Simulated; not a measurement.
# AlGaAs₂: 6 runs along one coordinate

System: AlGaAs₂ (P1, 4 atoms in the cell).
Method: DFT LDA, scalar-relativistic, plane waves, PAW, no spin polarisation.

The 6 runs differ only in the geometry, by a strain of the cell at fixed fractional positions. Against run 4, the strain is εxx = 0.93 η, εxy = 0.02 η and εyy = η. The structure derives from a Materials Project entry.

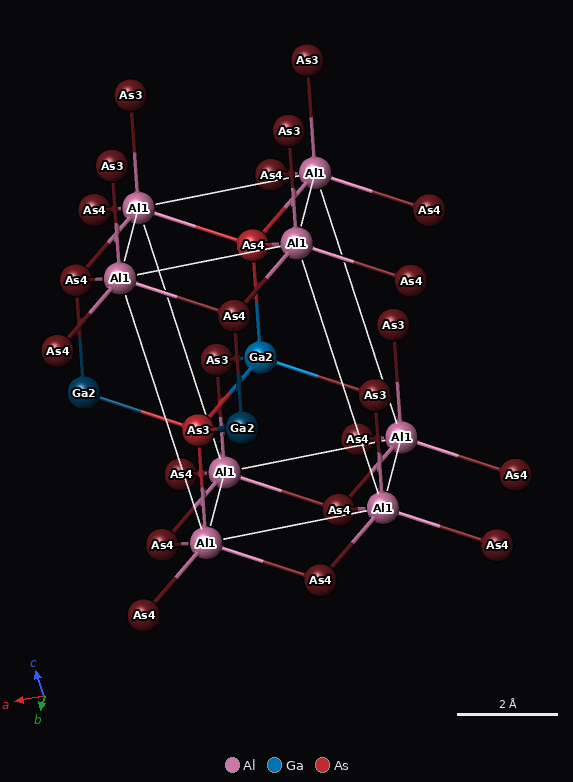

Figure 1. The structure of run 4 (ball-and-stick view of the cell of the calculation, set on other vectors, seen at an oblique angle; neighbours outside the cell are drawn fainter; atoms are numbered from 1 in the order of the input).

**Input of run 4**
```yaml
crystal:
  lattice:
    - [2.0318284602, 1.0671585979, 6.4854579045]
    - [-2.0776923475, 1.1465971808, 6.4854579045]
    - [0.0458638872, -2.2137557788, 6.4854579045]
  atoms:
    - { symbol: Al, position: [0.9997302793, 0.9997302793, 0.9997302793] }
    - { symbol: Ga, position: [0.5001818167, 0.5001818167, 0.5001818167] }
    - { symbol: As, position: [0.125065626, 0.125065626, 0.125065626] }
    - { symbol: As, position: [0.625023278, 0.625023278, 0.625023278] }
basis:
  ecutwfc: 420
kpoints:
  mp_grid: { grid: [9, 9, 9] }
hamiltonian:
  xc: lda
scf:
  occupations: { method: gaussian, width: 0.05 }
output:
  forces: true
  stress: true
  eigenvalues: true
```

Command:
```bash
dft run input.yaml --threads 1 --pin off --max-ram 2048MiB --backend cpu --events-out ev --progress --plain --runs-dir out
```

Run 5 differs from it as follows:
```diff
-    - [2.0318284602, 1.0671585979, 6.4854579045]
-    - [-2.0776923475, 1.1465971808, 6.4854579045]
-    - [0.0458638872, -2.2137557788, 6.4854579045]
+    - [2.0848537143, 1.0977727426, 6.4854579045]
+    - [-2.1307176016, 1.1772113255, 6.4854579045]
+    - [0.0458638872, -2.2749840682, 6.4854579045]
```

**Results, with one run withheld**

```tsv
run	strain parameter η (%)	free energy per atom, from the lowest run given (meV)	pressure (GPa)	gap on the mesh (eV)
1	−4.1452	62.31	8.23	0.66
2	−2.7669	28.98	5.27	0.73
3	−1.3783	8.60	2.69	0.76
4	0.0000	0.00	0.48	0.61
5	2.7669	?	?	?
6	4.1452	30.98	−4.42	0.21
```

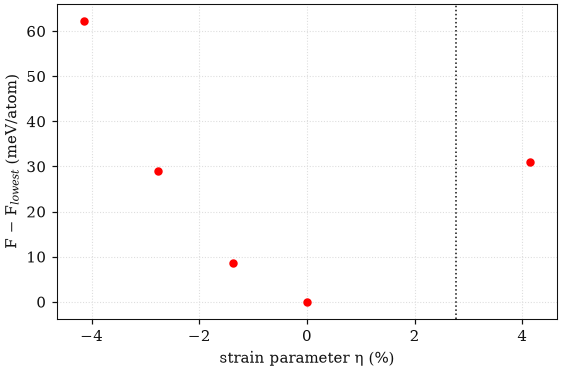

Figure 2. Free energy per atom of the runs given; the dotted line marks run 5.

Fit the runs given and predict run 5.

A cubic polynomial in the coordinate, fitted to the 5 runs given, misses them by at most 0.02 meV per atom. With x = η + 0.8290, it reads F = 3.8423 − 6.9906 x + 2.9258 x² − 0.085163 x³ (meV per atom). At run 5 it gives 12.58 meV per atom, and the run itself gives 12.38. The fit has its minimum at η = 0.4355 %. The gap on the mesh lies between 0.21 eV (run 6) and 0.76 eV (run 3); run 5 has 0.32 eV. These are gaps of this functional on this mesh, which can miss the band edges; they aren't the measured gap.

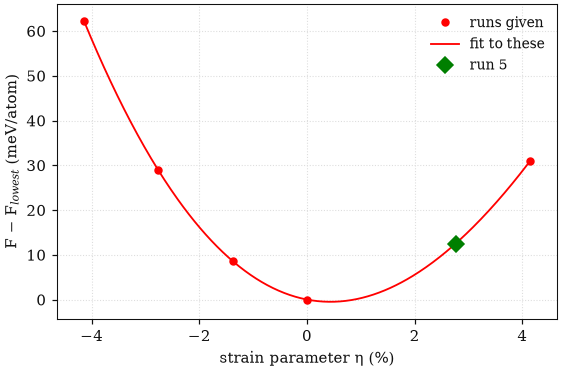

Figure 3. The fit and the withheld run.

**Output, shortened to warnings, some set-up lines, iterations and results (run 5)**
```
Basis set: ecut = 420 eV, 1823 PW (Γ), FFT grids on a1−a3, a2−a3, a3
Symmetry: 1 space group operations
k-points: 365 of 729 (time reversal used)
Initial density: superposition of atomic densities (neutral atoms: chi_scale 0, normalization atom), corrected by the library's trained network
[...]
SCF iter   1: F=—  HF=-13768.617136 eV  |F-HF|=—  |Δ(HF+E_count)|=         —  Δρ=4.56e-3  dr2=1.54e-2  ethr=1.77e-3  ⟨swp⟩=6.2  Hψ=44847  notcnv=0
SCF iter   2: F=—  HF=-13768.612197 eV  |F-HF|=—  |Δ(HF+E_count)|=   4.94e-3  Δρ=2.57e-3  dr2=3.88e-3  ethr=3.34e-5  ⟨swp⟩=1.0  Hψ=13158  notcnv=0  defer=5
SCF iter   3: F=—  HF=-13768.611693 eV  |F-HF|=—  |Δ(HF+E_count)|=   5.04e-4  Δρ=5.62e-4  dr2=3.05e-4  ethr=8.43e-6  ⟨swp⟩=2.0  Hψ=13752  notcnv=0  defer=5
SCF iter   4: F=—  HF=-13768.611603 eV  |F-HF|=—  |Δ(HF+E_count)|=   8.92e-5  Δρ=2.22e-4  dr2=5.05e-5  ethr=6.63e-7  ⟨swp⟩=2.0  Hψ=14601  notcnv=0  defer=5
SCF iter   5: F=—  HF=-13768.611579 eV  |F-HF|=—  |Δ(HF+E_count)|=   2.39e-5  Δρ=7.46e-5  dr2=6.57e-6  ethr=1.10e-7  ⟨swp⟩=2.0  Hψ=13642  notcnv=0  defer=17
SCF iter   6: F=—  HF=-13768.611581 eV  |F-HF|=—  |Δ(HF+E_count)|=   1.53e-6  Δρ=1.25e-5  dr2=2.03e-7  ethr=1.43e-8  ⟨swp⟩=2.0  Hψ=11997  notcnv=0  defer=25
SCF iter   7: F=-13768.611581 eV  HF=-13768.611581 eV  |F-HF|=3.79e-8  |Δ(HF+E_count)|=   6.25e-8  Δρ=3.69e-6  dr2=1.78e-8  ethr=2.17e-10  ⟨swp⟩=8.1  Hψ=45021  notcnv=0
SCF 1 converged in 7 iterations: F = -13768.611581 eV  dr2 = 1.78e-8
SCF converged after 7 iterations
Free energy (F): -13768.611581 eV
Harris-Foulkes:  -13768.611581 eV  (|F-HF|=3.79e-8)
Internal energy: -13768.611581 eV  (E = F + TS)
E sigma→0 (E₀):  -13768.611581 eV
Fermi energy:    6.916276 eV
--- Per-component energies (eV) ---
  E_band       = -617.519385
  E_kinetic    = 345.964647
  E_local      = -6463.148880  (includes V_loc(G=0)·N_el)
  E_nonlocal   = -892.729117
  E_hartree    = 3302.116814
  E_xc         = -265.455818
  E_vxc        = -246.333612  (∫ρ·V_xc dr)
  E_paw        = -5864.279539  (= ΣΔE_a)
  E_vpaw       = 34.496435  (= ΣTr[D̂ρ^β])
  E_aug_tail   = -0.000108  (compensation charges beyond the density's cutoff)
  E_ewald      = -3937.014237
  E_core_change = 5.934657  (= ΣΔE_core)
  E_smearing   = -0.000000  (= −TS)
  E_closure    = -0.000000  (closes the sum)
  Σ components = -13768.611581   (vs F -13768.611581, Δ=0.00e0)
--- Forces (eV/Å), atoms counted from 1 ---
  atom   1  Al    -0.13255619     0.36904234    -0.16627656
  atom   2  Ga    -0.09215902     0.29720831    -0.15047192
  atom   3  As     0.09508868    -0.30399144     0.14276027
  atom   4  As     0.12963023    -0.36226408     0.17399736
  max |Σ_I F_I| component: 9.15e-6 eV/Å
--- Stress (GPa, compression-positive) ---
       -7.648921       1.976199      -0.474026
        1.976199      -0.521570       1.233809
       -0.474025       1.233809      -0.961786
  P = ⅓ Tr σ = -3.0441 GPa (-30.441 kbar)
```

Time and hardware: 6 timed runs behind this (LDA single point; inputs of 4 atoms) took 36 to 41 s of wall time each (median 37 s), on one thread of Intel Xeon 6975P-C (Granite Rapids). The hosts were shared, and the program was a development build.
